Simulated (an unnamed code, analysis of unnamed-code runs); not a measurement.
# LiBr (Fm-3m):V_Br, thermodynamic levels from a 64-atom cell

Wanted: the transition levels of a vacancy in LiBr (Fm-3m), from a cell of 64 host atoms with 1 Br taken out.

Method: place-levels on PBE runs: charge-transition levels and formation energies with image-charge correction and potential alignment at the atomic sites, in the unnamed code.

**1. Set-up**

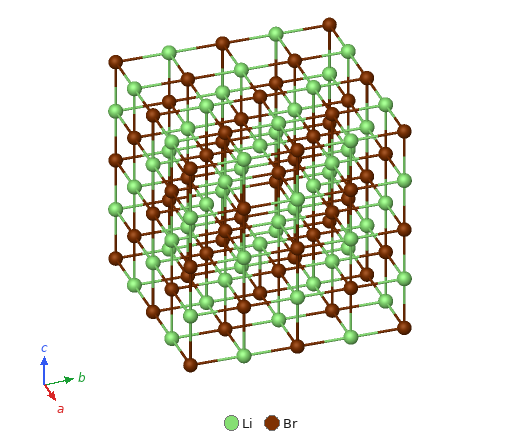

The starting structure, seen from a free direction (lithium green, bromine brown). Some periodic images of atoms are drawn too.

The cell holds 63 atoms: 32 Li and 31 Br. Cell: a = 11.018 Å, b = 11.018 Å, c = 11.018 Å, α = 90.0°, β = 90.0°, γ = 90.0°. It derives from LiBr (space group Fm-3m). Nearest the centre at fractional (0.250, 0.500, 0.500): Li28 at 2.75 Å, Li27 at 2.75 Å, Li12 at 2.75 Å, Li19 at 2.75 Å, Li25 at 2.75 Å, Li56 at 2.75 Å, Br24 at 3.90 Å, Br16 at 3.90 Å.

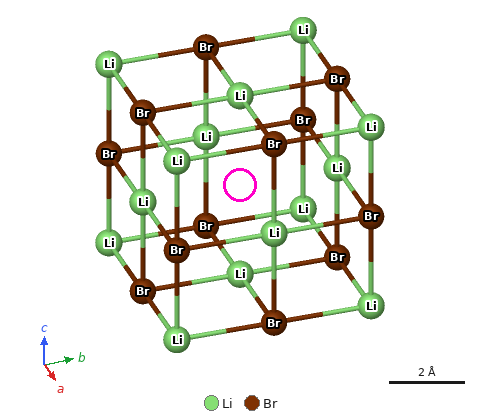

The atoms within 5 Å of the centre. A ring marks the centre wherever it is empty.

Coordinates:

```xyz
63
Lattice="11.0178 0.0000 0.0000 0.0000 11.0178 0.0000 0.0000 0.0000 11.0178" Properties=species:S:1:pos:R:3 pbc="T T T"
Li    0.0000    0.0000    0.0000
Li    0.0000    2.7544    2.7544
Li    2.7544    0.0000    2.7544
Li    2.7544    2.7544    0.0000
Br    0.0000    0.0000    2.7544
Br    0.0000    2.7544    0.0000
Br    2.7544    0.0000    0.0000
Br    2.7544    2.7544    2.7544
Li    0.0000    0.0000    5.5089
Li    0.0000    2.7544    8.2633
Li    2.7544    0.0000    8.2633
Li    2.7544    2.7544    5.5089
Br    0.0000    0.0000    8.2633
Br    0.0000    2.7544    5.5089
Br    2.7544    0.0000    5.5089
Br    2.7544    2.7544    8.2633
Li    0.0000    5.5089    0.0000
Li    0.0000    8.2633    2.7544
Li    2.7544    5.5089    2.7544
Li    2.7544    8.2633    0.0000
Br    0.0000    5.5089    2.7544
Br    0.0000    8.2633    0.0000
Br    2.7544    5.5089    0.0000
Br    2.7544    8.2633    2.7544
Li    0.0000    5.5089    5.5089
Li    0.0000    8.2633    8.2633
Li    2.7544    5.5089    8.2633
Li    2.7544    8.2633    5.5089
Br    0.0000    5.5089    8.2633
Br    0.0000    8.2633    5.5089
Br    2.7544    8.2633    8.2633
Li    5.5089    0.0000    0.0000
Li    5.5089    2.7544    2.7544
Li    8.2633    0.0000    2.7544
Li    8.2633    2.7544    0.0000
Br    5.5089    0.0000    2.7544
Br    5.5089    2.7544    0.0000
Br    8.2633    0.0000    0.0000
Br    8.2633    2.7544    2.7544
Li    5.5089    0.0000    5.5089
Li    5.5089    2.7544    8.2633
Li    8.2633    0.0000    8.2633
Li    8.2633    2.7544    5.5089
Br    5.5089    0.0000    8.2633
Br    5.5089    2.7544    5.5089
Br    8.2633    0.0000    5.5089
Br    8.2633    2.7544    8.2633
Li    5.5089    5.5089    0.0000
Li    5.5089    8.2633    2.7544
Li    8.2633    5.5089    2.7544
Li    8.2633    8.2633    0.0000
Br    5.5089    5.5089    2.7544
Br    5.5089    8.2633    0.0000
Br    8.2633    5.5089    0.0000
Br    8.2633    8.2633    2.7544
Li    5.5089    5.5089    5.5089
Li    5.5089    8.2633    8.2633
Li    8.2633    5.5089    8.2633
Li    8.2633    8.2633    5.5089
Br    5.5089    5.5089    8.2633
Br    5.5089    8.2633    5.5089
Br    8.2633    5.5089    5.5089
Br    8.2633    8.2633    8.2633
```

Known beforehand: the electronic dielectric constant, 3.56, and the static one, 12.63, from a response run on this crystal (DFPT, PBEsol) at that run's own cell.

The cell's shortest repeat is 11.0 Å.

**2. The runs of each charge state**

A transition level is the Fermi level at which two charge states cost the same, so each charge needs its own total energy, at its own relaxed structure.

Each atom starts 0.05 Å or so off its site in a random direction: a symmetric start keeps its symmetry, and would miss off-centre moves and Jahn–Teller distortions. Forces are taken at the zone centre alone. The cell holds 1 electron fewer than the neutral one, with a uniform background that keeps it neutral on the whole.

The sampling was tested on the host first: at the k-points planned (1x1x1 Gamma-centred) its energy lies 0.009 eV an atom from the dense-mesh value, under the bound of 0.02 eV set for this test; that bounds the host's error, not the defect's.

One of the inputs; charge, spin and start change from state to state.

File qp1.relax_smeared/input.yaml:

```yaml
crystal:
  lattice:
    - [5.50888044, 0.0, 0.0]
    - [0.0, 5.50888044, 0.0]
    - [0.0, 0.0, 5.50888044]
  atoms:
    - { symbol: Li, position: [0.0, 0.0, 0.0] }
    - { symbol: Li, position: [0.0, 0.5, 0.5] }
    - { symbol: Li, position: [0.5, 0.0, 0.5] }
    - { symbol: Li, position: [0.5, 0.5, 0.0] }
    - { symbol: Br, position: [0.0, 0.0, 0.5] }
    - { symbol: Br, position: [0.0, 0.5, 0.0] }
    - { symbol: Br, position: [0.5, 0.0, 0.0] }
    - { symbol: Br, position: [0.5, 0.5, 0.5] }
  supercell: [2, 2, 2]
  defects: [{ vacancy: 30 }]
total_charge: 1
basis:
  ecutwfc: 420
  xc_grid: 2
hamiltonian:
  xc: pbe
kpoints:
  mp_grid: { grid: [1, 1, 1] }
scf:
  occupations: { method: fermi_dirac, width: 0.01 }
  max_iter: 100
output:
  forces: true
  charged_corrections: { epsilon: 3.56, static_epsilon: 12.63 }
relax:
  f_tol: 0.01
  max_steps: 80
  random_displacement: { amplitude: 0.05, seed: 7 }
checkpoint:
  write: "../qp1.relax_smeared.run"
  compress: false
  write_wavefunctions: true
  write_every: 100000
```

Launch:

```sh
$ dft run input.yaml --threads 4 --pin off --max-ram 7536MiB --backend cpu --events-out ev --progress --plain --runs-dir out
```

The run of this state that the levels use, under PBE:

File qp1.point/input.yaml:

```yaml
crystal:
  checkpoint: "../qp1.relax_smeared.run"
  host: checkpoint
total_charge: 1
basis:
  ecutwfc: 420
  xc_grid: 2
hamiltonian:
  xc: pbe
kpoints:
  mp_grid: { grid: [1, 1, 1] }
scf:
  occupations: { method: fermi_dirac, width: 0.01 }
  max_iter: 100
output:
  forces: true
  eigenvalues: true
  charged_corrections:
    epsilon: 3.56
    static_epsilon: 12.63
    defect_position: [0.25, 0.5, 0.5]
  eigenstates: { localisation: true }
  populations: true
  band_densities: [{ bands: [v1, v1] }, { bands: [c1, c1] }]
  write_density: true
  write_potential: true
  volumetric_format: npy
checkpoint:
  read: "../qp1.relax_smeared.run"
  write: "../qp1.point.run"
  compress: false
  write_wavefunctions: false
  write_every: 100000
```

Relaxations under PBE at the zone centre alone; times on 4 threads of AMD EPYC 7R13 (Zen 3), shared host:

```csv
charge,moment (μB),occupations,outcome,steps,largest displacement against the far atoms (Å),time
+1,0,fermi-dirac,converged,4,0.25,16 s
0,1,fermi-dirac,converged,4,0.03,34 s
```

Single points under PBE at the zone centre alone; times on 4 threads of AMD EPYC 7R13 (Zen 3), shared host:

```csv
charge,moment (μB),occupations,outcome,time
+1,0,fermi-dirac,converged,4.4 s
0,1,fermi-dirac,converged,14 s
```

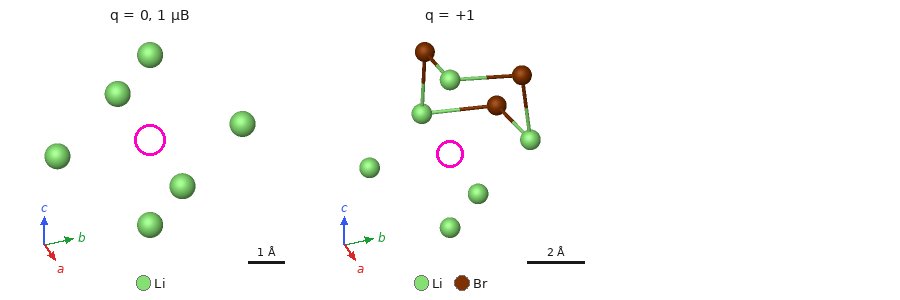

The structures near the centre after relaxation with PBE, by charge. A ring marks the centre wherever it is empty. Bonds to atoms that aren't drawn are left out.

Distances (Å) from the ideal centre to the nearest atoms after relaxation with PBE:

```csv
charge,moment (μB),1.,2.,3.,4.,5.,6.
0,1,Li 2.74,Li 2.75,Li 2.75,Li 2.75,Li 2.75,Li 2.75
+1,0,Li 3.00,Li 3.00,Li 3.01,Li 3.01,Li 3.01,Li 3.02
```

**3. Levels against the band edges, PBE**

A charged cell interacts with its images and the background, and its potential has another zero than the host's. place-levels removes the first by a point-charge model, screened by the static dielectric constant since the ions have relaxed around the charge, and the second by comparing potentials at atoms far from the defect.

The host is a run of the defect-free crystal in the same cutoffs, grids and k-points, so that basis and sampling errors cancel in part in the differences. Its band edges come from a run of the primitive cell that searches the zone for them. Chemical potentials are energies per atom of Br (solid Br2 (Cmce)), run with the same functional and cutoff.

File levels.point.yaml:

```yaml
host:
  run: host.point.run
  levels_from: { run: edges.point.run }
states: [qp1.point.run, q0_M1.point.run]
geometry_from:
  qp1.point.run: qp1.relax_smeared.run
  q0_M1.point.run: q0_M1.relax_smeared.run
chemical_potentials:
  Br:
    energy: -2783.181361
    dataset: "<sha256 of the dataset>"
epsilon: 3.56
static_epsilon: 12.63
vertical:
  - { from: qp1.point.run, to: qp1.point_neutral.run }
```

Launch:

```sh
$ dft place-levels levels.point.yaml -- --threads 4 --pin off --max-ram 7536MiB
```

Numbers of over 12 decimals in the logs are rounded to 6 here.

The log of the run:

```text
[... repeated set-up lines and file paths are left out, and long positions are rounded to six places ...]
(+1/0) 3.875 eV above the valence edge, 1.040 eV under the conduction edge
formation energy of charge +1: -0.083 eV with the Fermi level at the valence edge
formation energy of charge 0: +3.792 eV with the Fermi level at the valence edge
vertical +1 to 0: no energy, since no alignment is typed
  the change from vertical[0].from (qp1.point.run) to vertical[0].to (qp1.point_neutral.run): by its potential at epsilon 3.56 it stands at 0.250 0.499 0.500, with an rms radius of about 3.1 Å (1.8 1.8 1.8 Å across the planes of the cell's vectors); [...]
  edges by pbe of host.levels_from (edges.point.run), its mesh sampled to repeats of 35.06 Å (the valence edge -0.008 eV and the conduction edge -0.008 eV from those of the host's own run), gap 4.915 eV; the host is sampled to repeats of 11.02 Å
  the defect's cells are sampled to repeats of 11.02 Å, like sampling
  charge +1: -92929.0537 eV with its correction of -0.078 eV, at epsilon 12.63, aligned at sites: -0.2246 eV, mean over 37 atomic sites at or beyond 5.51 Å from the defect at [0.2500, 0.5000, 0.5000], with +0.000000 for the charge's moments and without [...]
  charge 0: +0.000 eV for its dipole among its images, +0.000 omitted
  of states[0] (qp1.point.run): its only k-point is the zone centre, where a defect's energies can be off by tenths of an eV or more: see "From the zone centre to a mesh" in the quickstart
  of states[1] (q0_M1.point.run): its only k-point is the zone centre, where a defect's energies can be off by tenths of an eV or more: see "From the zone centre to a mesh" in the quickstart; stability_check_not_made
  of vertical[0].from (qp1.point.run): its only k-point is the zone centre, where a defect's energies can be off by tenths of an eV or more: see "From the zone centre to a mesh" in the quickstart
  of vertical[0].to (qp1.point_neutral.run): its only k-point is the zone centre, where a defect's energies can be off by tenths of an eV or more: see "From the zone centre to a mesh" in the quickstart
```

It took 0.2 s on 4 threads of AMD EPYC 7R13 (Zen 3), shared host.

Levels between the charges placed, in eV above the valence top:

```csv
,gap (eV),(+1/0)
PBE,4.91,3.87
```

Corrections by state:

```csv
charge,moment (μB),image terms and alignment (eV),band filling (eV),ε used,"over the lowest of its charge, as the program ranks them, band filling apart (eV)"
+1,0.0,-0.078,-,12.63,0.000
0,1.0,0.000,-,-,0.000
```

The charged structures listed were also run neutral, and place-levels reads from each pair, by the potential or the spins, how wide the charge is by which they differ; that can be the carrier of either run.

```csv
charge,rms radius (Å),spread where it is widest against the cell (Å),wide from (Å),reading
+1,3.1,1.79,1.91,narrow
```

The neutral runs of these pairs need not share the spin of the lowest neutral state, and very wide values only mean spread over the cell.

From the program's caveats on the states, each cut to its opening words:

- charge +1, 0 (1 μB): its only k-point is the zone centre, where a defect's energies can be off by tenths of an eV or more
- charge 0 (1 μB): flagged: stability check not made

Chemical potentials of the elements' reference phases, run alike. Formation energies (elemental references), with the Fermi level at the valence top and at the conduction bottom (gap 4.91 eV):

```csv
charge,at valence top (eV),at conduction bottom (eV),correction included (eV)
+1,-0.08,4.83,-0.08
0,3.79,3.79,0.00
```

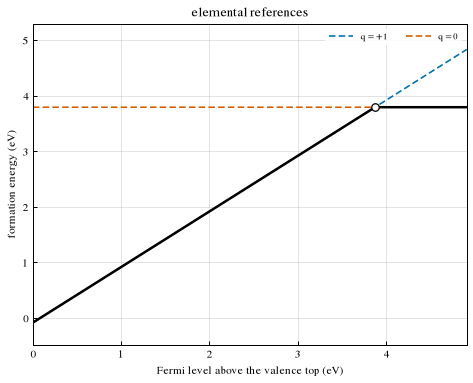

Formation energy against Fermi level; the thick line follows the lowest charge state and circles mark the transition levels.

Charge transition levels, in eV, zero at the valence-band top of the host:

```csv
,conduction bottom,valence top
V_Br,4.91,0.00
```

```csv
,level,energy (eV)
V_Br,(+1/0),3.87
```

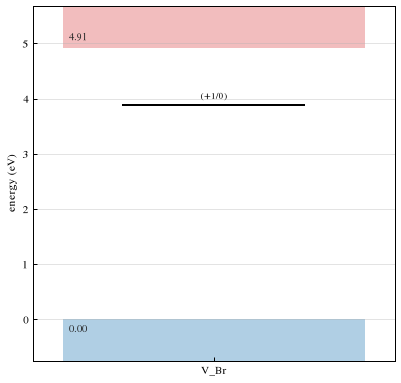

Charge transition levels. Shaded: valence and conduction bands.

**4. Outcome**

| Property | Result |
| --- | --- |
| gap of the host | 4.91 eV (PBE) |
| level (plus 1/0) | 3.87 eV above the valence top |
| lowest of the charges placed, just above the valence top (0.02 eV) | +1 |
| lowest of the charges placed, just below the conduction bottom (0.02 eV) | 0 |
| lowest formation energy at mid-gap of the charges run, elemental references | 2.37 eV |

Of the charges placed (0 and +1), the lowest changes at 3.87 eV (+1/0) above the valence top, in a gap of 4.91 eV. Charges above +1 and below 0 were not placed, so these runs say nothing of levels that involve them. States placed: +1 at 0 μB; 0 at 1 μB. Other spin states or structures, where not listed, weren't placed. Keep in mind: sampling at the zone centre alone can move energies of charged and open-shell states by tenths of an eV or more in cells of this size; PBE makes the gap too small and tends to spread out bound carriers.

[Logs are printed without paths, hosts, clocks, repeated set-up lines and the standing remarks that a program may print on its own settings, such as how far it seeks lower states.]

[Hosts, paths, dates, database ids (printed as entryN), source tags and the programs' standing remarks are cut or masked in the printed files.]

[Where a table of states has a column of steps, it counts the stored structures, which are thinned; the runs took as many ionic steps or more.]

[A defect's name tells the site on which it was built; relaxed atoms can leave that site.]

[For some hosts the program warned that the k-mesh of the response run may be too coarse for force constants and the static dielectric constant; such warnings are not shown here.]
